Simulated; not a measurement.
# ReSe2: a relaxation, part 2 of 2

This session takes ReSe2 and sets out to relax the bulk.

DFT LDA, scalar-relativistic, plane waves, PAW. Earlier steps stand in the parts before.

**4. Relaxation repeated from the new cell**

input.yaml

```yaml
crystal:
  lattice:
    - [6.5317203785, 0.0077354091, 0.0025361566]
    - [-3.2063538979, 5.8339313313, 0.0039608983]
    - [-1.7247225107, -1.2084871437, 6.3204465526]
  atoms:
    - { symbol: Re, position: [0.0644462804, 0.3168416478, 0.4913118467] }
    - { symbol: Re, position: [0.9355537196, 0.6831583522, 0.5086881533] }
    - { symbol: Re, position: [0.4861945817, 0.2903733931, 0.4966196848] }
    - { symbol: Re, position: [0.5138054183, 0.7096266069, 0.5033803152] }
    - { symbol: Se, position: [0.2479549072, 0.3831561731, 0.2038448228] }
    - { symbol: Se, position: [0.7520450928, 0.6168438269, 0.7961551772] }
    - { symbol: Se, position: [0.717954454, 0.3360613142, 0.2373092871] }
    - { symbol: Se, position: [0.282045546, 0.6639386858, 0.7626907129] }
    - { symbol: Se, position: [0.2247593621, 0.1076043765, 0.7233379907] }
    - { symbol: Se, position: [0.7752406379, 0.8923956235, 0.2766620093] }
    - { symbol: Se, position: [0.7555927927, 0.1368230929, 0.6959257359] }
    - { symbol: Se, position: [0.2444072073, 0.8631769071, 0.3040742641] }
basis:
  ecutwfc: 420
kpoints:
  mp_grid: { grid: [6, 6, 4] }
hamiltonian:
  xc: lda
scf:
  occupations: { method: gaussian, width: 0.02 }
output:
  forces: true
  stress: true
  eigenvalues: true
  write_density: true
  write_potential: true
  elf: true
  volumetric_format: npy
relax:
  adjacent_minimum: "off"
  f_tol: 0.005
  max_steps: 80
  cell: { stress_tol: 0.05 }
```

Run with:

```
$ dft run input.yaml --threads 4 --pin off --max-ram 8192MiB --backend cpu --events-out ev --progress --plain --runs-dir out
```

The log of the run:

```text
Warning: RAYON_NUM_THREADS=4 ignored (pool sized by the plan → 4); use --threads N
Engine: dft, x86_64-unknown-linux-gnu
Pseudopotentials: kind: paw
Pseudopotential: Re, paw, valence charge 15, recommended cutoff 420 eV (normal), Re.paw
Pseudopotential: Se, paw, valence charge 16, recommended cutoff 420 eV (normal), Se.paw
Functional definition: SPW92
  exchange = slater_x
  correlation = pw_c
Crystal: 12 atoms, lattice volume = 241.068 Å³
Basis set: ecut = 420 eV, 4697 PW (Γ)
Bands: 113, of which v1, the nominal top of the filled ones, is band 94 counted from 1 (93 counted from 0)
Symmetry: 2 space group operations
Space group: P-1 (ITA 2), of the structure as read, at distance tolerance 6.2e-5 Å
k-points: 76 of 144
Non-local potential: Re, projectors of the file, l = 0: 3, l = 1: 2, l = 2: 2, l = 3: 1
Non-local potential: Se, projectors of the file, l = 0: 2, l = 1: 2, l = 2: 3, l = 3: 1
PAW form: soft (Blöchl's): semilocal exchange-correlation on the pseudo side does not see the compensation charge
PAW frozen core: Re, regenerated for the run's functional, and the local potential with it (the file was generated under x = pbe(κ = 0.804, μ = 0.2195149727645171), c = pbe(β = 0.06672455060314922))
PAW frozen core: Se, regenerated for the run's functional, and the local potential with it (the file was generated under x = pbe(κ = 0.804, μ = 0.2195149727645171), c = pbe(β = 0.06672455060314922))
PAW one-centre angular grid: Re, 590 points (default); XC on 64 Gauss nodes
PAW one-centre angular grid: Se, 590 points (default); XC on 64 Gauss nodes
Initial density: superposition of atomic densities (neutral atoms: chi_scale 0, normalization atom), corrected by the library's trained network
Initial wavefunctions: pseudopotential atomic-orbital guess
Functional: x = slater, c = lda
SCF iter   1: F=—  HF=-85501.736254 eV  |F-HF|=—  |Δ(HF+E_count)|=         —  Δρ=7.60e-3  dr2=5.54e-2  ethr=1.77e-3  ⟨swp⟩=6.0  Hψ=29192  notcnv=0  defer=186
preconditioner: auto → Resta (q_TF=auto, 2.618 Å⁻¹)  ε∞=6.3  [insulator: Δε(μ)=1.022 eV  Ē_g=9.031 eV  σ=0.020 eV  W_gap=1.00  n_scr=74 (ndim 8)  ℏωp=20.8 eV  f_vac=0.073  D(μ)=0.00/eV (n_scr^D=0)  ε∞_Penn≈6.3]
SCF iter   2: F=—  HF=-85501.731397 eV  |F-HF|=—  |Δ(HF+E_count)|=   4.86e-3  Δρ=4.19e-3  dr2=1.83e-2  ethr=2.95e-5  ⟨swp⟩=2.0  Hψ=12788  notcnv=0  defer=818
SCF iter   3: F=—  HF=-85501.732675 eV  |F-HF|=—  |Δ(HF+E_count)|=   1.28e-3  Δρ=2.13e-3  dr2=2.38e-2  ethr=9.76e-6  ⟨swp⟩=2.0  Hψ=10716  notcnv=0  defer=818
SCF iter   4: F=—  HF=-85501.730233 eV  |F-HF|=—  |Δ(HF+E_count)|=   2.44e-3  Δρ=3.48e-4  dr2=4.15e-4  ethr=9.76e-6  ⟨swp⟩=2.0  Hψ=10365  notcnv=0  defer=818
SCF iter   5: F=—  HF=-85501.730209 eV  |F-HF|=—  |Δ(HF+E_count)|=   2.42e-5  Δρ=1.68e-4  dr2=8.30e-5  ethr=2.20e-7  ⟨swp⟩=2.0  Hψ=10081  notcnv=0  defer=818
SCF iter   6: F=—  HF=-85501.730021 eV  |F-HF|=—  |Δ(HF+E_count)|=   1.88e-4  Δρ=6.46e-5  dr2=2.74e-5  ethr=4.42e-8  ⟨swp⟩=2.0  Hψ=10824  notcnv=0  defer=818
SCF iter   7: F=—  HF=-85501.730018 eV  |F-HF|=—  |Δ(HF+E_count)|=   3.26e-6  Δρ=2.52e-5  dr2=2.22e-6  ethr=1.46e-8  ⟨swp⟩=2.0  Hψ=13871  notcnv=0  defer=818
SCF iter   8: F=—  HF=-85501.730018 eV  |F-HF|=—  |Δ(HF+E_count)|=   2.40e-7  Δρ=6.06e-6  dr2=2.01e-7  ethr=1.18e-9  ⟨swp⟩=2.0  Hψ=10625  notcnv=0  defer=818
SCF iter   9: F=-85501.730018 eV  HF=-85501.730018 eV  |F-HF|=5.69e-9  |Δ(HF+E_count)|=   8.67e-9  Δρ=2.19e-6  dr2=1.78e-8  ethr=5.32e-11  ⟨swp⟩=13.9  Hψ=59648  notcnv=0
SCF 1 converged in 9 iterations: F = -85501.730018 eV  dr2 = 1.78e-8
relax step   1: F+E_penalty+E_count = -85501.73001794 eV  Δ(F+E_penalty+E_count) = +0.000e0 eV  max|allowed force component| = 3.455e-3 eV/Å  Δτ_max = 0.0000 Å  P = -0.006 GPa  Ω = 241.068 Å³  (9 SCF iters, dr2 threshold 1.00e-7 eV, accepted)
Initial density: handed on by an earlier stage of this run
Initial wavefunctions: pseudopotential atomic-orbital guess (no wavefunctions were taken with the density)
iter 1 solved again at ethr=8.22e-8 eV; its pass at ethr=3.10e-3 eV (dr2=1.55e-4 eV) is discarded
SCF iter   1: F=—  HF=-85501.730201 eV  |F-HF|=—  |Δ(HF+E_count)|=         —  Δρ=2.35e-6  dr2=2.22e-8  ethr=8.22e-8  ⟨swp⟩=3.8  Hψ=53705  notcnv=0
eigensolver tolerance schedule: the retry pair's looser diagonalisation over-reported the residual by 6959.19 of it (diagonalisation noise at 0.23 of the residual, at the tolerance the schedule requests for it); recorded, not acted on — ethr = c·dr2/N_el stays at c = 1.0e-1
preconditioner: auto → Resta (q_TF=auto, 2.618 Å⁻¹)  ε∞=6.3  [insulator: Δε(μ)=1.015 eV  Ē_g=9.029 eV  σ=0.020 eV  W_gap=1.00  n_scr=74 (ndim 8)  ℏωp=20.8 eV  f_vac=0.069  D(μ)=0.00/eV (n_scr^D=0)  ε∞_Penn≈6.3]
SCF iter   2: F=—  HF=-85501.730018 eV  |F-HF|=—  |Δ(HF+E_count)|=   1.83e-4  Δρ=1.37e-6  dr2=7.10e-9  ethr=1.18e-11  ⟨swp⟩=3.1  Hψ=21554  notcnv=0
SCF iter   3: F=—  HF=-85501.730018 eV  |F-HF|=—  |Δ(HF+E_count)|=   1.02e-9  Δρ=8.65e-7  dr2=3.55e-9  ethr=3.78e-12  ⟨swp⟩=1.0  Hψ=8589  notcnv=0
SCF iter   4: F=—  HF=-85501.730018 eV  |F-HF|=—  |Δ(HF+E_count)|=  9.17e-10  Δρ=7.05e-7  dr2=3.06e-9  ethr=1.89e-12  ⟨swp⟩=2.0  Hψ=10734  notcnv=0
SCF iter   5: F=—  HF=-85501.730018 eV  |F-HF|=—  |Δ(HF+E_count)|=  3.20e-10  Δρ=2.25e-7  dr2=1.98e-10  ethr=1.63e-12  ⟨swp⟩=2.2  Hψ=10329  notcnv=0
SCF iter   6: F=-85501.730018 eV  HF=-85501.730018 eV  |F-HF|=5.82e-11  |Δ(HF+E_count)|=    0.00e0  Δρ=9.85e-8  dr2=3.78e-11  ethr=1.00e-12  ⟨swp⟩=5.7  Hψ=36882  notcnv=0
SCF 2 converged in 6 iterations: F = -85501.730018 eV  dr2 = 3.78e-11
relax step   2: F+E_penalty+E_count = -85501.73001794 eV  Δ(F+E_penalty+E_count) = -6.839e-9 eV  max|allowed force component| = 3.455e-3 eV/Å  Δτ_max = 0.0000 Å  P = -0.006 GPa  Ω = 241.068 Å³  stress off target by 1.19e-2 GPa  SCF on the basis re-selected at this cell (its energy is not comparable with the rows above)  (6 SCF iters)
basis re-selected at this cell: Δ(F+E_penalty+E_count) = -6.839e-9 eV, ΔP = -0.000 GPa vs the last step (what re-selecting the basis moved, of the pressure what is left beyond the Pulay correction that the steps carried, after the strain that the cell walked since its last selection, with what the two solves' SCF thresholds leave and, on support functions, any second-order correction that the steps lacked; it is no measure of the basis error at this ecutwfc). This SCF's stress stands 1.19e-2 GPa from its target on what of the cell is left free (relax.cell.stress_tol is 5.00e-2 GPa) and its largest allowed force component is 3.46e-3 eV/Å (relax.f_tol is 5.00e-3 eV/Å): within both
SCF converged after 6 iterations
Free energy (F): -85501.730018 eV
Harris-Foulkes:  -85501.730018 eV  (|F-HF|=5.82e-11)
Internal energy: -85501.730018 eV  (E = F + TS)
E sigma→0 (E₀):  -85501.730018 eV
Fermi energy:    13.091247 eV
--- Per-component energies (eV) ---
  E_band       = -3536.743678
  E_kinetic    = 3132.117337
  E_local      = -25323.893124  (includes V_loc(G=0)·N_el)
  E_nonlocal   = -4487.215952
  E_hartree    = 12024.068802
  E_xc         = -2437.619810
  E_vxc        = -2013.982998  (∫ρ·V_xc dr)
  E_paw        = -48227.277701  (= ΣΔE_a)
  E_vpaw       = 1108.098402  (= ΣTr[D̂ρ^β])
  E_aug_tail   = -0.005098  (compensation charges beyond the density's cutoff)
  E_ewald      = -20200.919676
  E_core_change = 19.015203  (= ΣΔE_core)
  E_smearing   = -0.000000  (= −TS)
  E_closure    = 0.000000  (closes the sum)
  Σ components = -85501.730018   (vs F -85501.730018, Δ=0.00e0)
--- Forces (eV/Å), atoms counted from 1 ---
  atom   1  Re     0.00025869     0.00141571     0.00345538
  atom   2  Re    -0.00025869    -0.00141571    -0.00345538
  atom   3  Re    -0.00033928     0.00137320     0.00085612
  atom   4  Re     0.00033928    -0.00137320    -0.00085612
  atom   5  Se     0.00005263     0.00051528    -0.00031237
  atom   6  Se    -0.00005263    -0.00051528     0.00031237
  atom   7  Se    -0.00174135     0.00017353    -0.00055104
  atom   8  Se     0.00174135    -0.00017353     0.00055104
  atom   9  Se    -0.00057449     0.00228825     0.00041076
  atom  10  Se     0.00057449    -0.00228825    -0.00041076
  atom  11  Se     0.00077197    -0.00016756     0.00048386
  atom  12  Se    -0.00077197     0.00016756    -0.00048386
  max |Σ_I F_I| component: 0.00e0 eV/Å
--- Stress (GPa, compression-positive) ---
       -0.001286       0.000272       0.003176
        0.000272      -0.007213      -0.000537
        0.003176      -0.000537      -0.010835
  P = ⅓ Tr σ = -0.0064 GPa (-0.064 kbar)
--- Band table (eV; the first three rows and the last of 76) ---
  k-point 0: bands = ["-67.5014", "-67.4704", "-67.4631", "-67.4612", "-35.6145", "-35.6131", "-35.6102", "-35.6100", "-35.6016", "-35.6015", "-35.5949", "-35.5938", "-35.5878", "-35.5877", "-35.5753", "-35.5745", "-35.5706", "-35.5704", "-35.5463", "-35.5455", "-35.5348", "-35.5344", "-35.5203", "-35.5202", "-35.3584", "-35.3581", "-35.3500", "-35.3499", "-35.3099", "-35.3096", "-35.2915", "-35.2910", "-35.2775", "-35.2770", "-35.0251", "-35.0249", "-35.0235", "-35.0232", "-34.9743", "-34.9725", "-34.9696", "-34.9693", "-34.9512", "-34.9511", "-29.6405", "-29.6007", "-29.5529", "-29.4723", "-29.3965", "-29.3901", "-29.3812", "-29.3180", "-29.2953", "-29.2608", "-29.1886", "-29.1624", "-2.7732", "-1.2321", "-0.8276", "-0.8018", "-0.5582", "-0.3974", "-0.1270", "-0.0395", "5.4853", "5.6125", "5.6827", "5.7794", "7.0634", "7.2386", "7.4215", "7.4319", "7.7148", "8.4625", "8.8761", "8.9312", "8.9606", "9.0514", "9.1671", "9.4971", "9.7490", "9.9061", "10.0647", "10.2385", "10.7037", "10.8777", "11.0787", "11.1063", "11.1632", "11.5756", "11.9187", "12.2619", "12.2998", "12.4979", "13.8228", "14.3572", "14.5321", "14.6157", "14.6198", "14.9075", "15.0988", "15.4591", "15.7105", "15.9243", "16.0507", "16.1041", "16.1796", "16.2052", "16.7309", "17.4941", "17.5198", "18.2309", "18.7838"]
  k-point 1: bands = ["-67.5014", "-67.4704", "-67.4631", "-67.4612", "-35.6145", "-35.6131", "-35.6102", "-35.6100", "-35.6016", "-35.6015", "-35.5949", "-35.5939", "-35.5878", "-35.5877", "-35.5753", "-35.5745", "-35.5706", "-35.5704", "-35.5463", "-35.5455", "-35.5348", "-35.5344", "-35.5203", "-35.5202", "-35.3584", "-35.3581", "-35.3500", "-35.3499", "-35.3099", "-35.3096", "-35.2915", "-35.2910", "-35.2775", "-35.2770", "-35.0251", "-35.0249", "-35.0235", "-35.0232", "-34.9743", "-34.9725", "-34.9696", "-34.9693", "-34.9512", "-34.9511", "-29.6405", "-29.6007", "-29.5529", "-29.4723", "-29.3965", "-29.3901", "-29.3812", "-29.3180", "-29.2953", "-29.2608", "-29.1886", "-29.1624", "-2.6755", "-1.3651", "-0.8867", "-0.7657", "-0.5418", "-0.4219", "-0.1269", "-0.0524", "5.4898", "5.6003", "5.6546", "6.0885", "7.0147", "7.2463", "7.3360", "7.6170", "7.9555", "8.3542", "8.8413", "8.9008", "9.0134", "9.1409", "9.2429", "9.3810", "9.7517", "9.7722", "9.9350", "10.1084", "10.4049", "10.8123", "11.0624", "11.1400", "11.3094", "11.6606", "11.9537", "12.1519", "12.2991", "12.4923", "13.7385", "14.3539", "14.4466", "14.5138", "14.6203", "14.8208", "15.2979", "15.4304", "15.5808", "15.7728", "16.1438", "16.2010", "16.2501", "16.3419", "17.1797", "17.2435", "17.4467", "17.7549", "18.9267"]
  k-point 2: bands = ["-67.5014", "-67.4704", "-67.4631", "-67.4612", "-35.6145", "-35.6131", "-35.6103", "-35.6100", "-35.6016", "-35.6015", "-35.5949", "-35.5939", "-35.5878", "-35.5877", "-35.5753", "-35.5745", "-35.5706", "-35.5704", "-35.5463", "-35.5455", "-35.5348", "-35.5344", "-35.5203", "-35.5202", "-35.3584", "-35.3581", "-35.3500", "-35.3499", "-35.3099", "-35.3096", "-35.2915", "-35.2910", "-35.2775", "-35.2770", "-35.0251", "-35.0249", "-35.0235", "-35.0232", "-34.9743", "-34.9725", "-34.9696", "-34.9692", "-34.9512", "-34.9511", "-29.6405", "-29.6007", "-29.5529", "-29.4724", "-29.3965", "-29.3901", "-29.3812", "-29.3180", "-29.2953", "-29.2608", "-29.1886", "-29.1624", "-2.5500", "-1.5434", "-0.9232", "-0.7159", "-0.4990", "-0.4849", "-0.1173", "-0.0781", "5.4182", "5.5476", "5.6687", "6.6650", "7.0961", "7.2665", "7.3667", "7.6668", "7.6879", "8.3456", "8.8303", "8.8486", "9.0467", "9.1727", "9.3437", "9.3722", "9.6483", "9.6826", "9.8009", "10.0502", "10.3409", "10.7325", "11.0372", "11.1703", "11.3246", "11.7893", "11.9578", "12.0270", "12.2525", "12.5221", "13.6373", "14.3359", "14.3561", "14.4850", "14.5771", "14.6085", "15.2700", "15.4437", "15.6551", "15.9045", "16.1735", "16.2709", "16.2897", "16.5012", "16.9851", "17.3409", "17.4517", "17.9453", "18.7407"]
  k-point 75: bands = ["-67.5001", "-67.4708", "-67.4690", "-67.4563", "-35.6145", "-35.6131", "-35.6102", "-35.6099", "-35.6017", "-35.6015", "-35.5949", "-35.5938", "-35.5877", "-35.5876", "-35.5754", "-35.5747", "-35.5706", "-35.5704", "-35.5463", "-35.5455", "-35.5348", "-35.5344", "-35.5203", "-35.5202", "-35.3585", "-35.3581", "-35.3500", "-35.3499", "-35.3099", "-35.3096", "-35.2915", "-35.2910", "-35.2774", "-35.2770", "-35.0251", "-35.0249", "-35.0235", "-35.0232", "-34.9743", "-34.9725", "-34.9697", "-34.9692", "-34.9512", "-34.9511", "-29.6245", "-29.5909", "-29.4724", "-29.4703", "-29.4496", "-29.4057", "-29.3944", "-29.3609", "-29.3100", "-29.2078", "-29.2036", "-29.1714", "-1.6941", "-1.6299", "-1.2299", "-1.0543", "-0.9564", "-0.4353", "-0.3546", "0.0165", "6.3169", "6.5460", "6.6977", "6.8872", "6.9325", "7.3335", "7.4633", "7.7019", "7.9368", "8.0530", "8.2692", "8.2927", "8.4650", "8.5672", "9.1235", "9.1860", "9.5949", "9.6315", "9.9075", "10.1788", "10.2955", "10.5904", "10.6412", "10.9283", "11.1904", "11.4050", "11.6006", "11.7905", "11.8593", "12.0857", "13.8115", "13.9659", "14.1262", "14.2131", "14.3626", "14.6664", "14.8652", "14.8833", "15.5165", "15.6328", "16.0765", "16.1951", "16.4010", "16.6456", "18.4499", "18.8605", "19.0923", "19.5007", "19.5885"]
--- Relaxed structure (1 steps of the walk, 1 accepted, 1 SCFs on fresh bases) ---
  F+E_penalty+E_count = -85501.73001794 eV   max|allowed force component| = 3.455e-3 eV/Å   (the final SCF, on the basis selected at the relaxed cell)
  cell:  # Å, volume = 241.0678 Å³
    - [6.5317203785, 0.0077354091, 0.0025361566]
    - [-3.2063538979, 5.8339313313, 0.0039608983]
    - [-1.7247225107, -1.2084871437, 6.3204465526]
  atoms:
    - { symbol: Re, position: [0.06444628040000003, 0.3168416478, 0.4913118467] }
    - { symbol: Re, position: [0.9355537196000001, 0.6831583522, 0.5086881533] }
    - { symbol: Re, position: [0.48619458169999996, 0.2903733931, 0.4966196848] }
    - { symbol: Re, position: [0.5138054183, 0.7096266068999999, 0.5033803152] }
    - { symbol: Se, position: [0.24795490720000002, 0.38315617309999994, 0.2038448228] }
    - { symbol: Se, position: [0.7520450928, 0.6168438269, 0.7961551771999997] }
    - { symbol: Se, position: [0.7179544539999999, 0.3360613142, 0.2373092871] }
    - { symbol: Se, position: [0.2820455460000001, 0.6639386858, 0.7626907129] }
    - { symbol: Se, position: [0.22475936210000003, 0.10760437650000002, 0.7233379907] }
    - { symbol: Se, position: [0.7752406379000002, 0.8923956235000001, 0.2766620093] }
    - { symbol: Se, position: [0.7555927927000001, 0.1368230929, 0.6959257359] }
    - { symbol: Se, position: [0.2444072073000001, 0.8631769071, 0.30407426409999994] }
```

Wall time 88 s (4 threads of Intel Xeon Platinum 8488C (Sapphire Rapids), shared host); peak memory 1.8 GiB.

Step by step:

```
step  E - E(step 1) (eV/cell)  largest force component (eV/Å)  pressure (GPa)  volume (Å³)
   1                   0.0000                          0.0035           -0.01       241.07
   2                   0.0000                          0.0035           -0.01       241.07
```

Step 1 is the start. Step 2 repeats the geometry before it on a plane-wave basis chosen anew for that cell, so its energy need not be comparable with the rows above.

|  | before | after | change |
| --- | --- | --- | --- |
| a (Å) | 6.532 | 6.532 | 0.0 % |
| b (Å) | 6.657 | 6.657 | 0.0 % |
| c (Å) | 6.662 | 6.662 | 0.0 % |
| volume (Å³/atom) | 20.09 | 20.09 | 0.0 % |
| shortest distance (Å) | 2.421 | 2.421 | 0.0 % |
| space group (0.01 Å) | P-1 | P-1 | same |

The run keeps the 2 symmetry operations of the start, so it could not have lowered the symmetry.

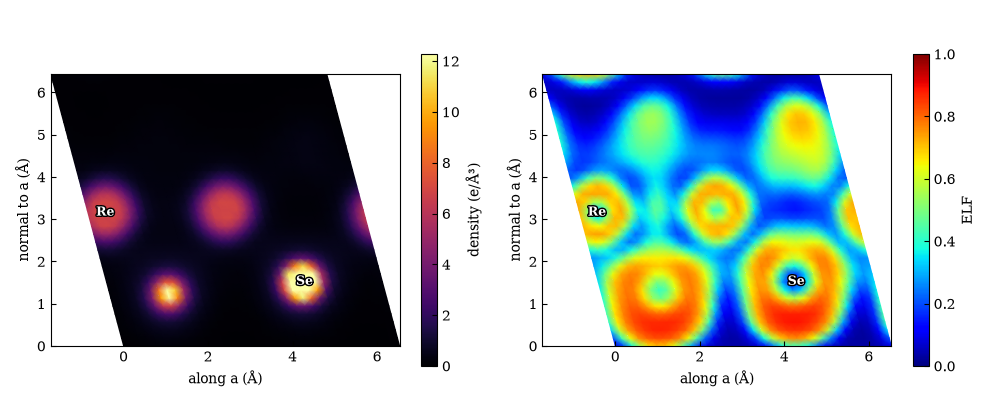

Density (left) and ELF (right) in a lattice plane of the grid's cell (edges 6.53 and 6.66 Å, at 0.317 of the third edge), which holds Re and Se. Only atoms in the plane are labelled; the density scale stops at 12.28 e/Å³. Both are smooth fields of the valence electrons: close to the nuclei they are not physical.

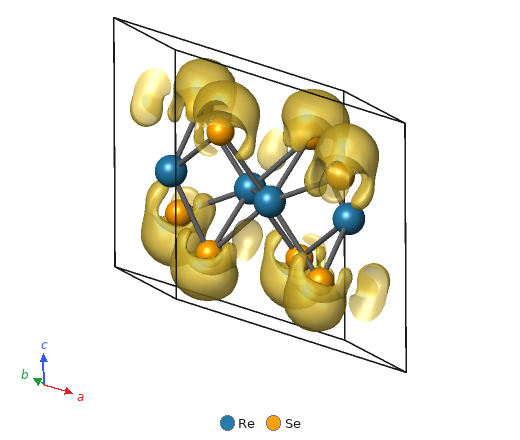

Surface of ELF = 0.77, drawn in one cell.

Outside the cores ELF peaks at 0.89 beside Se, off the lines to its neighbours, 1.0 Å from Se; 0.83 on the Se–Re line, 0.9 Å from Se; 0.82 in the shell around Se, 0.8 Å from Se.

**5. Summary of results**

The summary covers parts 1 to 2. Changes of volume or cell count from the first structure of part 1.

```
                                                                     quantity                                                                        value
                                                           bulk: relaxed cell  a = 6.532 Å, b = 6.657 Å, c = 6.662 Å, α = 91.93°, β = 104.99°, γ = 118.73°
                                                   bulk: space group (0.01 Å)                                                                  P-1 (No. 2)
                                                                 bulk: volume                                                                20.09 Å³/atom
bulk: formation energy (elements from runs with the same settings, not shown)                                                                -0.42 eV/atom
```

The bulk's relaxed volume is 9.0 % smaller than at the start. The shape changed too: the edges of the input's cell moved by -1.7, -1.6, -5.7 %. Spin-orbit coupling is left out, which matters for the bands of Re.
